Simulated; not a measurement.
# Ti⁴⁺ in [Ar]: an all-electron calculation

Aim: the levels, the sizes of the orbitals and the parts of the energy of the titanium ion Ti4+.

Program: a radial shooting solver on a logarithmic mesh, Libxc functionals. Level of theory: Dirac Kohn-Sham, PBE, spin-unpolarised, spherical densities, finite nucleus. These are calculated values, not measurements, unless marked.

### 1 The atom as given

| Quantity | Value |
| --- | --- |
| element | titanium (Z = 22) |
| charge | +4 |
| electrons | 18 |
| configuration | [Ar] |
| nuclear rms radius | 3.5921 fm |

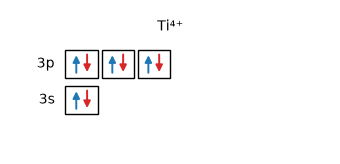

Occupation of the outer shells (arrows by Hund's rule).

### 2 Self-consistent calculation

Input:

```text
Z 22
configuration [Ar]
relativity Dirac
functional pbe,pbe
spin unpolarised
j_filling energy
nucleus finite rms 3.5921 fm
c 137.035999084
```

Run with:

```
$ python run_ks.py task.json out
```

All runs below come from this command, one after another.

**Question.** What will this run give?

As calculated:

```
                        quantity                   value
                    total energy      -850.22146 hartree
exchange-correlation share of it                  4.76 %
                            −T/E                  1.0099
          highest occupied level       3p3/2, -89.160 eV
    most extended occupied level  3p3/2, <r> = 1.03 bohr
 radius at density 0.001 e/bohr³               2.52 bohr
    maxima of the radial density                       3
         ionisation energy, NIST         99.30 (exp.) eV
```

What this shows: 3 principal shells are occupied and 3 maxima appear in the radial density. Relativity lifts −T/E to 1.010. Minus the highest eigenvalue, 89.160 eV, is 90 % of the tabulated ionisation energy (99.30 eV); the potential of a semilocal functional falls off too fast, so its top eigenvalue is too shallow. 

**Sources of the measured values.**

From NIST: ionisation energy of Ti⁴⁺ 99.299 ± 0.012 eV.

Time and hardware: the run behind this took 0.05 s (wall time) on one thread (processor not recorded).
